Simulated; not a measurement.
# Where H_P puts its levels in the gap of BP (F-43m), part 2 of 2

Aim: at which Fermi levels does H_P in BP (F-43m) change its charge? The model is a cell of 54 host atoms with 1 P taken out and 1 H put in.

Place-levels on r2SCAN runs: charge-transition levels and formation energies with image-charge correction and potential alignment at the atomic sites.

So far. Step 3 (Placing the levels, r2SCAN): Under r2SCAN the gap is 1.41 eV, (+2/+1) -0.27 (outside the gap) (with band filling), (+1/0) 0.32, (0/−1) 1.14 eV.

## Step 3: Placing the levels, r2SCAN (continued)

Limit set by the element alone; other compounds of these elements are not counted. Chemical potentials from the elements' reference states: P 0.00 eV, B -0.97 eV, H 0.00 eV. Formation energy by charge state (P-rich; gap 1.41 eV):

| charge | at valence top (eV) | at conduction bottom (eV) | correction included (eV) |
| --- | --- | --- | --- |
| +2 | 4.75 | 7.56 | -0.14 |
| +1 | 4.47 | 5.88 | -0.19 |
| 0 | 4.79 | 4.79 | 0.00 |
| −1 | 5.93 | 4.52 | 0.58 |

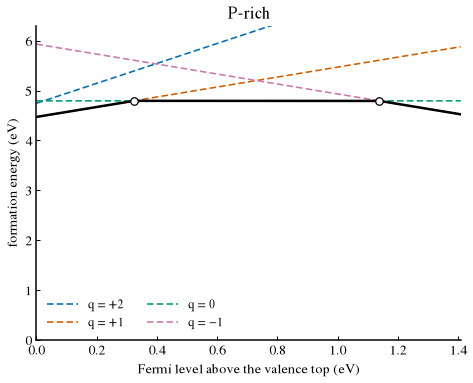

Formation energy against Fermi level; the thick line follows the lowest charge state and circles mark the transition levels.

Charge transition levels, in eV, zero at the valence-band top of the host:

|  | conduction bottom | valence top |
| --- | --- | --- |
| H_P | 1.41 | 0.00 |

|  | level | energy (eV) |
| --- | --- | --- |
| H_P | (+2/+1) | -0.27 |
| H_P | (+1/0) | 0.32 |
| H_P | (0/−1) | 1.14 |

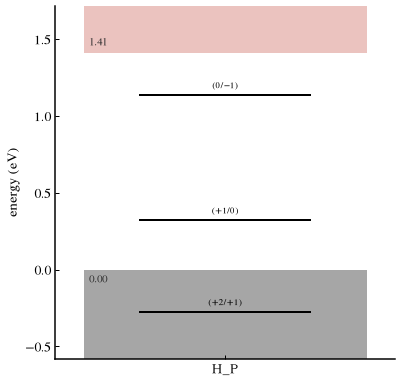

Charge transition levels. Shaded: valence and conduction bands.

## Step 4: place-levels, PBEsol

PBEsol on the same structure is run to see how far the result rests on the functional, though not on the errors that semilocal functionals share.

qm1_M1.pbesol/input.yaml reads:

```yaml
crystal:
  checkpoint: "../qm1_M1.relax.run"
  host: checkpoint
total_charge: -1
basis:
  ecutwfc: 420
  xc_grid: 2
hamiltonian:
  xc: pbesol
kpoints:
  mp_grid: { grid: [2, 2, 2], shift: [0.5, 0.5, 0.5] }
magnetization:
  spin_polarized: true
  initial_magnetization: 1
  spin_locking: { lock_magnetization: hard }
scf:
  occupations: { method: fermi_dirac, width: 0.01 }
  max_iter: 100
output:
  forces: true
  eigenvalues: true
  charged_corrections:
    epsilon: 9.31
    static_epsilon: 9.42
    defect_position: [0.25, 0.583333, 0.583333]
checkpoint:
  write: "../qm1_M1.pbesol.run"
  compress: false
  write_wavefunctions: false
  write_every: 100000
```

Run time: 50 s. Hardware: 4 threads of Arm Neoverse V2, shared host; peak memory 2.4 GiB.

levels.pbesol.yaml reads:

```yaml
host:
  run: host.pbesol.run
states: [qm1_M1.pbesol.run, q0.pbesol.run, qp1_M1.pbesol.run, qp2.pbesol.run, q0_M2.pbesol.run, qp2_M2.pbesol.run]
geometry_from:
  qm1_M1.pbesol.run: qm1_M1.relax.run
  q0.pbesol.run: q0.relax.run
  qp1_M1.pbesol.run: qp1_M1.relax.run
  qp2.pbesol.run: qp2.relax.run
  q0_M2.pbesol.run: q0_M2.relax.run
  qp2_M2.pbesol.run: qp2_M2.relax.run
  host.pbesol.run: host.relax.run
chemical_potentials:
  P:
    energy: -740.035931
    dataset: <sha256 of the dataset>
  H:
    energy: -15.609288
    dataset: "<sha256 of the dataset>"
```

The run is started by

```
> dft place-levels levels.pbesol.yaml -- --threads 4 --pin off --max-ram 7536MiB
```

Numbers of over 12 decimals in the logs are rounded to 6 here.

The log of the run:

```text
[...]
(+1/0) 0.112 eV above the valence edge, 1.016 eV under the conduction edge
(0/-1) 1.280 eV above the valence edge, in the conduction band
formation energy of charge +2: +4.733 eV with the Fermi level at the valence edge
formation energy of charge +1: +4.582 eV with the Fermi level at the valence edge
formation energy of charge 0: +4.694 eV with the Fermi level at the valence edge
formation energy of charge -1: +5.975 eV with the Fermi level at the valence edge
  edges by pbesol, gap 1.128 eV; the host is sampled to repeats of 19.25 Å
[... the lines on each state left out ...]
```

The job ended after 0.26 s (4 threads).

Under PBEsol the gap is 1.13 eV, (+2/+1) -0.15 (outside the gap) (with band filling), (+1/0) 0.11, (0/−1) 1.28 (outside the gap) eV; the stage before (r2SCAN) gave a gap of 1.41 eV and levels within 0.21 eV of these.

## Step 5: Cost and result

Levels between neighbouring charges, in eV above each run's own valence top:

|  | gap (eV) | (+2/+1) | (+1/0) | (0/−1) | CPU time a state at this stage (restarts are quicker than cold starts) |
| --- | --- | --- | --- | --- | --- |
| r2SCAN, 2×2×2 shifted mesh | 1.41 | -0.27 | 0.32 | 1.14 | 2.5 min |
| PBEsol on r2SCAN structures, 2×2×2 shifted mesh | 1.13 | -0.15 | 0.11 | 1.28 | 2.2 min |

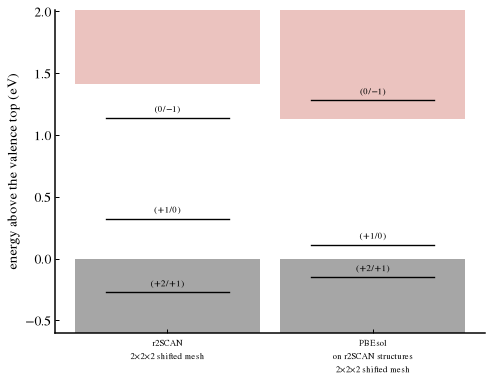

Levels between stable charges at each rung, each against its own band edges (shaded).

## Step 6: Summary of results

```
gap of the host                                                          : 1.41 eV (r2SCAN)
level (plus 2/plus 1)                                                    : 0.27 eV below the valence top (-0.45 eV above the valence top without the band-filling term)
level (plus 1/0)                                                         : 0.32 eV above the valence top
level (0/minus 1)                                                        : 1.14 eV above the valence top
lowest of the charges placed, just above the valence top (0.02 eV)       : +1
lowest of the charges placed, just below the conduction bottom (0.02 eV) : −1
lowest formation energy at mid-gap of the charges run, B-rich            : 3.82 eV
lowest formation energy at mid-gap of the charges run, P-rich            : 4.79 eV
```

Of the charges placed (−1, 0, +1 and +2), the lowest changes at 0.32 eV (+1/0) and 1.14 eV (0/−1) above the valence top, in a gap of 1.41 eV. (0/−1) lies nearer to a band edge than the share of the finite-size correction in it (0.58 eV), and that correction holds for a localised charge alone. Charges below −1 were not placed, so these runs say nothing of levels that involve them. States placed: +2 at 0 μB and 2 μB; +1 at 1 μB; 0 at 0 μB and 2 μB; −1 at 1 μB. Other spin states or structures, where not listed, weren't placed. The program finds carriers beyond a band edge of the host and adds a band-filling term at charge +2 (-0.17 eV); steps to such a charge show no bound level, and a defect level inside a band would be read the same way. At charge −1 and 0 the atom put in ends up to 0.8 Å from its starting place, so the name tells the start alone and the levels can join different sites. H is taken at its element; compounds, which aren't counted here, bound the chemical potentials and would shift these formation energies. Charge +3 was tried but is not among the states placed, since no run of it finished at this stage. The program doubts the alignment of potentials for at least one state, a sign that the cell is small. What this leaves open: r2SCAN makes the gap too small and tends to spread out bound carriers.

[Logs are printed without paths, hosts, clocks, repeated set-up lines and the standing remarks that a program may print on its own settings, such as how far it seeks lower states.]

[Hosts, paths, dates, database ids (printed as entryN), source tags and the programs' standing remarks are cut or masked in the printed files.]

[Where a table of states has a column of steps, it counts the stored structures, which are thinned; the runs took as many ionic steps or more.]

[A defect's name tells the site on which it was built; relaxed atoms can leave that site.]

[For some hosts the program warned that the k-mesh of the response run may be too coarse for force constants and the static dielectric constant; such warnings are not shown here.]
